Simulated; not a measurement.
Single-point calculation of LiB₆N₆ (charge +1)

The run: single-point calculation of LiB₆N₆ (defect cell, 13 atoms in the cell, total charge +1). Method and program: DFT LDA+D3(BJ), scalar-relativistic, plane waves, PAW, PAW set soft_1, no spin polarisation.

The structure derives from a Materials Project entry. Figures and captions count atoms from 1; the log counts them from 0 in places.

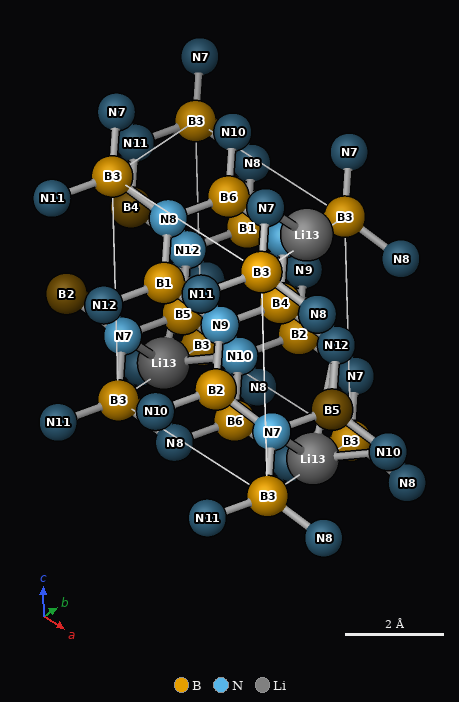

The structure as given in the input (ball-and-stick view of the cell of the calculation, seen slightly off an axis; neighbours outside the cell are drawn fainter; atoms are numbered from 1 in the order of the input).

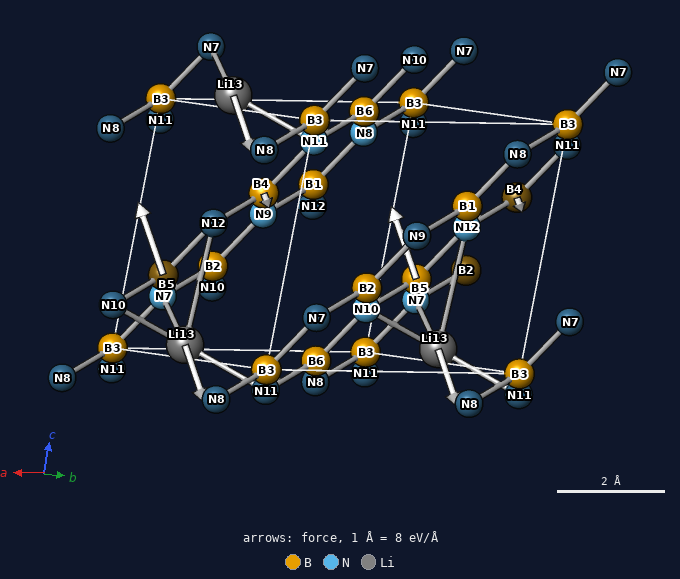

Forces on the atoms as white arrows (ball-and-stick view of the cell of the calculation, seen at an oblique angle; neighbours outside the cell are drawn fainter; atoms are numbered from 1 in the order of the input); the smallest are left out. The largest act on B5 (11.81 eV/Å); Li13 (9.55 eV/Å). The geometry is not a stationary point of this energy.

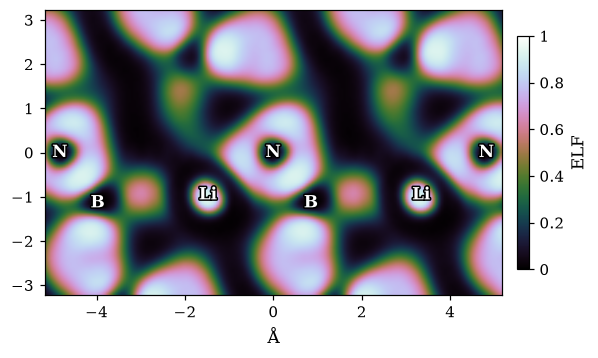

Electron localisation function on the (011̄) plane of the calculation cell. The section cuts through B, N and Li sites. Li–N (1.77 Å): the ELF is about 0.70 at the midpoint. The strong features right at Li lie inside the PAW spheres (semicore, d or f shells) and say nothing about bonding. The fields are those of the smooth PAW valence density.

The input that produced these results follows, with the program's output.

The input
```yaml
crystal:
  lattice:
    - [-1.2408931374, 3.5821499345, -2.9841496014]
    - [3.7226794122, 0.7164299869, 2.9841496014]
    - [2.4817862748, -2.8657199476, -2.9841496014]
  atoms:
    - { symbol: B, position: [0.3332959209, 1.60339e-05, 0.6666239096] }
    - { symbol: B, position: [0.6666292542, 1.60339e-05, 0.3332905763] }
    - { symbol: B, position: [0.9999625876, 1.60339e-05, 0.9999572429] }
    - { symbol: B, position: [0.8332959209, 0.5000160339, 0.6666239096] }
    - { symbol: B, position: [0.1666292542, 0.5000160339, 0.3332905763] }
    - { symbol: B, position: [0.4999625876, 0.5000160339, 0.9999572429] }
    - { symbol: "N", position: [0.9455322458, 0.1662004661, 0.2234654237] }
    - { symbol: "N", position: [0.2788655791, 0.1662004661, 0.8901320904] }
    - { symbol: "N", position: [0.6121989124, 0.1662004661, 0.5567987571] }
    - { symbol: "N", position: [0.4455322458, 0.6662004661, 0.2234654237] }
    - { symbol: "N", position: [0.7788655791, 0.6662004661, 0.8901320904] }
    - { symbol: "N", position: [0.1121989124, 0.6662004661, 0.5567987571] }
    - { symbol: Li, position: [1.0277403653, 0.5000160339, 1.0555127985] }
total_charge: 1
basis:
  ecutwfc: 420
kpoints:
  mp_grid: { grid: [6, 6, 4] }
hamiltonian:
  xc: lda
  pseudopotentials: { kind: paw, paw: { folder: soft_1 } }
  dispersion: d3bj
scf:
  occupations: { method: gaussian, width: 0.05 }
output:
  forces: true
  stress: true
  eigenvalues: true
  write_density: true
  write_potential: true
  elf: true
  volumetric_format: npy
```

Launched with:
```bash
dft run input.yaml --threads 4 --pin off --max-ram 8192MiB --backend cpu --events-out ev --progress --plain --runs-dir out
```

Output
```
Warning: [file] the record states the generating functional pbe (its physics header spells it `PBE`), which answers neither for hamiltonian.xc's functional nor for the lda family's — results may be inconsistent (PPs are generated against a specific XC)
Warning: [file] the record states the generating functional pbe (its physics header spells it `PBE`), which answers neither for hamiltonian.xc's functional nor for the lda family's — results may be inconsistent (PPs are generated against a specific XC)
Warning: [file] the record states the generating functional pbe (its physics header spells it `PBE`), which answers neither for hamiltonian.xc's functional nor for the lda family's — results may be inconsistent (PPs are generated against a specific XC)
Warning: the engine holds no damping parameters fitted to this dispersion correction and functional, so the run takes those fitted to pbe (hamiltonian.dispersion, under Limitations)
Engine: dft, x86_64-unknown-linux-gnu
Pseudopotentials: kind: paw
Pseudopotential: B, paw, valence charge 3, recommended cutoff 420 eV (normal), [file]
Pseudopotential: N, paw, valence charge 5, recommended cutoff 420 eV (normal), [file]
Pseudopotential: Li, paw, valence charge 3, recommended cutoff 420 eV (normal), [file]
Functional definition: SPW92
  exchange = slater_x
  correlation = pw_c
Crystal: 13 atoms, lattice volume = 95.506 Å³
Basis set: ecut = 420 eV, 1853 PW (Γ)
Bands: 38, of which v1, the nominal top of the filled ones, is band 25 counted from 1 (24 counted from 0)
Symmetry: 1 space group operations
Space group: P1 (ITA 1), of the structure as read, at distance tolerance 4.6e-5 Å
k-points: 76 of 144 (time reversal used)
Non-local potential: B, projectors of the file, l = 0: 2, l = 1: 2, l = 2: 1
Non-local potential: N, projectors of the file, l = 0: 2, l = 1: 2, l = 2: 1
Non-local potential: Li, projectors of the file, l = 0: 3, l = 1: 2, l = 2: 1
PAW form: soft (Blöchl's): semilocal exchange-correlation on the pseudo side does not see the compensation charge
PAW frozen core: B, regenerated for the run's functional, and the local potential with it (the file was generated under x = pbe(κ = 0.804, μ = 0.2195149727645171), c = pbe(β = 0.06672455060314922))
PAW frozen core: N, regenerated for the run's functional, and the local potential with it (the file was generated under x = pbe(κ = 0.804, μ = 0.2195149727645171), c = pbe(β = 0.06672455060314922))
PAW one-centre angular grid: B, 110 points (default); XC on 64 Gauss nodes
PAW one-centre angular grid: N, 110 points (default); XC on 64 Gauss nodes
PAW one-centre angular grid: Li, 110 points (default); XC on 64 Gauss nodes
Initial density: superposition of atomic densities (chi_scale 0.1, normalization cell, long waves kept (reshape's long-wave potential 0.03 eV rms))
Initial wavefunctions: pseudopotential atomic-orbital guess
Functional: x = slater, c = lda
SCF iter   1: F=—  HF=-3378.981907 eV  |F-HF|=—  |Δ(HF+E_count)|=         —  Δρ=1.72e-1  dr2=2.82e1  ethr=3.10e-3  ⟨swp⟩=6.0  Hψ=13685  notcnv=0  defer=131
preconditioner: auto → Resta (q_TF=auto, 2.449 Å⁻¹)  ε∞=3.3  [insulator: Δε(μ)=3.841 eV  Ē_g=17.371 eV  σ=0.050 eV  W_gap=1.00  n_scr=20 (ndim 8)  ℏωp=26.3 eV  f_vac=0.000  D(μ)=0.00/eV (n_scr^D=0)  ε∞_Penn≈3.3]
SCF iter   2: F=—  HF=-3369.687708 eV  |F-HF|=—  |Δ(HF+E_count)|=    9.29e0  Δρ=6.89e-2  dr2=4.13e0  ethr=3.10e-3  ⟨swp⟩=4.0  Hψ=7397  notcnv=0  defer=605
SCF iter   3: F=—  HF=-3368.111452 eV  |F-HF|=—  |Δ(HF+E_count)|=    1.58e0  Δρ=2.45e-2  dr2=6.32e-1  ethr=3.10e-3  ⟨swp⟩=2.8  Hψ=4669  notcnv=0  defer=602
SCF iter   4: F=—  HF=-3367.855086 eV  |F-HF|=—  |Δ(HF+E_count)|=   2.56e-1  Δρ=4.17e-3  dr2=1.36e-2  ethr=1.26e-3  ⟨swp⟩=2.9  Hψ=5228  notcnv=0  defer=591
SCF iter   5: F=—  HF=-3367.855488 eV  |F-HF|=—  |Δ(HF+E_count)|=   4.03e-4  Δρ=1.78e-3  dr2=2.47e-3  ethr=2.73e-5  ⟨swp⟩=2.4  Hψ=4334  notcnv=0  defer=588
SCF iter   6: F=—  HF=-3367.855359 eV  |F-HF|=—  |Δ(HF+E_count)|=   1.30e-4  Δρ=5.88e-4  dr2=2.87e-4  ethr=4.94e-6  ⟨swp⟩=2.0  Hψ=4012  notcnv=0  defer=588
SCF iter   7: F=—  HF=-3367.855327 eV  |F-HF|=—  |Δ(HF+E_count)|=   3.16e-5  Δρ=8.99e-5  dr2=4.05e-6  ethr=5.75e-7  ⟨swp⟩=2.1  Hψ=3742  notcnv=0  defer=588
SCF iter   8: F=—  HF=-3367.855332 eV  |F-HF|=—  |Δ(HF+E_count)|=   4.40e-6  Δρ=1.57e-5  dr2=2.00e-7  ethr=8.09e-9  ⟨swp⟩=2.5  Hψ=4418  notcnv=0  defer=588
SCF iter   9: F=-3367.855331 eV  HF=-3367.855331 eV  |F-HF|=3.68e-8  |Δ(HF+E_count)|=   6.77e-9  Δρ=7.57e-6  dr2=4.73e-8  ethr=2.00e-10  ⟨swp⟩=18.3  Hψ=24938  notcnv=0
SCF 1 converged in 9 iterations: F = -3367.855331 eV  dr2 = 4.73e-8
  greatest PAW one-centre occupation: 1.001 electrons in one spin orbital (limit 2), on the Li atom at site 12 (counted from 0), in its partial waves of l = 0
SCF converged after 9 iterations
Free energy (F): -3367.855331 eV
Harris-Foulkes:  -3367.855331 eV  (|F-HF|=3.68e-8)
Internal energy: -3367.855331 eV  (E = F + TS)
E sigma→0 (E₀):  -3367.855331 eV
Fermi energy:    7.872677 eV
--- Per-component energies (eV) ---
  E_band       = -114.244382
  E_kinetic    = 1107.943632
  E_local      = -1753.381706  (includes V_loc(G=0)·N_el)
  E_nonlocal   = 253.026727
  E_hartree    = 565.799822
  E_xc         = -551.291880
  E_vxc        = -683.868874  (∫ρ·V_xc dr)
  E_paw        = -1174.503650  (= ΣΔE_a)
  E_vpaw       = -169.570806  (= ΣTr[D̂ρ^β])
  E_aug_tail   = 0.006069  (compensation charges beyond the density's cutoff)
  E_ewald      = -1813.849388
  E_disp       = -2.360226  (pairwise vdW)
  E_core_change = 0.755270  (= ΣΔE_core)
  E_smearing   = -0.000000  (= −TS)
  E_closure    = -0.000000  (closes the sum)
  E_deformation_potential = 17.134041  (in the stress; not in F)
  Σ components = -3367.855331   (vs F -3367.855331, Δ=0.00e0)
--- Forces (eV/Å), atoms counted from 1 ---
  atom   1  B      0.19297868     0.27454325     0.21406122
  atom   2  B      0.50944442    -0.24390753    -0.15246541
  atom   3  B     -0.15502297     0.41455508    -0.02713785
  atom   4  B     -1.14198116     0.24878384     2.30780546
  atom   5  B      4.08125560    -2.40318550   -10.81563920
  atom   6  B     -0.45712713    -0.06242623    -0.07557088
  atom   7  N      0.14477644    -0.13125730    -0.12028243
  atom   8  N      0.26765156    -0.19426157     0.05604410
  atom   9  N      0.20176785     0.11336287    -0.23298176
  atom  10  N      0.15949178    -0.04865951    -0.06763347
  atom  11  N      0.15636727    -0.04111055    -0.00291996
  atom  12  N     -0.56587643     0.14965661     0.20105788
  atom  13  Li    -3.39372419     1.92392923     8.71567279
  max |Σ_I F_I| component: 2.27e-5 eV/Å
--- Stress (GPa, compression-positive) ---
       15.502557      -0.979628      -7.870454
       -0.979628      14.524683       4.641867
       -7.870454       4.641867      36.567056
  P = ⅓ Tr σ = 22.1981 GPa (221.981 kbar)
--- Band table (eV; the first three rows and the last of 76) ---
  k-point 0: bands = ["-37.9430", "-11.4660", "-9.2852", "-8.9075", "-8.4077", "-8.0381", "-7.8625", "-2.6860", "-1.9011", "-1.7139", "-0.6763", "-0.5246", "0.8949", "1.1259", "2.1952", "2.3463", "2.4568", "2.6565", "2.6982", "2.9009", "4.1426", "4.7363", "5.1129", "5.1255", "5.8054", "11.2425", "12.1009", "12.2574", "12.7616", "13.6150", "13.9285", "16.4138", "16.8089", "17.0005", "17.7905", "18.0989", "18.1829", "18.6418"]
  k-point 1: bands = ["-37.9429", "-11.2770", "-9.9656", "-8.4365", "-8.4035", "-7.9729", "-7.8556", "-2.5029", "-2.3936", "-1.9094", "-1.2611", "0.3111", "1.0936", "1.7309", "1.9328", "1.9707", "2.1666", "2.4344", "3.3965", "3.8481", "4.0322", "4.5213", "4.8519", "5.2429", "5.3953", "10.6610", "12.0062", "12.1420", "12.3959", "13.5691", "15.4513", "16.3523", "16.7953", "17.1705", "17.4344", "18.0462", "18.5295", "18.6094"]
  k-point 2: bands = ["-37.9429", "-10.8006", "-10.6776", "-8.4108", "-8.2692", "-7.8913", "-7.7994", "-2.6915", "-2.4245", "-1.9027", "-1.6951", "0.8722", "1.0875", "1.6230", "2.0115", "2.0451", "2.2793", "2.9904", "3.2060", "3.8993", "4.2470", "4.3825", "4.7012", "4.9397", "5.7592", "9.3810", "11.6948", "12.2009", "12.4713", "15.1562", "15.3919", "16.3490", "16.6828", "17.4101", "17.6579", "18.0416", "18.5518", "18.7900"]
  k-point 75: bands = ["-37.9429", "-10.9935", "-9.4575", "-9.3788", "-8.5096", "-8.1269", "-7.8738", "-2.5647", "-1.8300", "-1.5368", "-0.5647", "-0.4300", "-0.3328", "0.9665", "1.1398", "2.1322", "2.5144", "2.9222", "4.3476", "4.7024", "5.0353", "5.0824", "5.0924", "5.6024", "5.8624", "10.1817", "10.6879", "11.5966", "12.7166", "13.4600", "15.1442", "15.9090", "16.1088", "16.9142", "17.1639", "17.7502", "17.9089", "17.9557"]
```

Summary

```tsv
quantity	value
outcome	converged
electrons treated	50
free energy	−3367.8553 eV
Fermi energy	7.873 eV
gap on the k-point mesh	3.02 eV
pressure	22.20 GPa
largest force (length of the vector)	11.807 eV/Å
hardware	4 threads of Intel Xeon (Sapphire Rapids), 32 GiB of memory available, shared host
wall time	6.6 s (CPU time 25 s)
peak memory	0.57 GiB
```

Remarks

Notes on the run: the PAW datasets were made with another functional; the dispersion correction has no parameters fitted for this combination and takes those fitted for PBE.
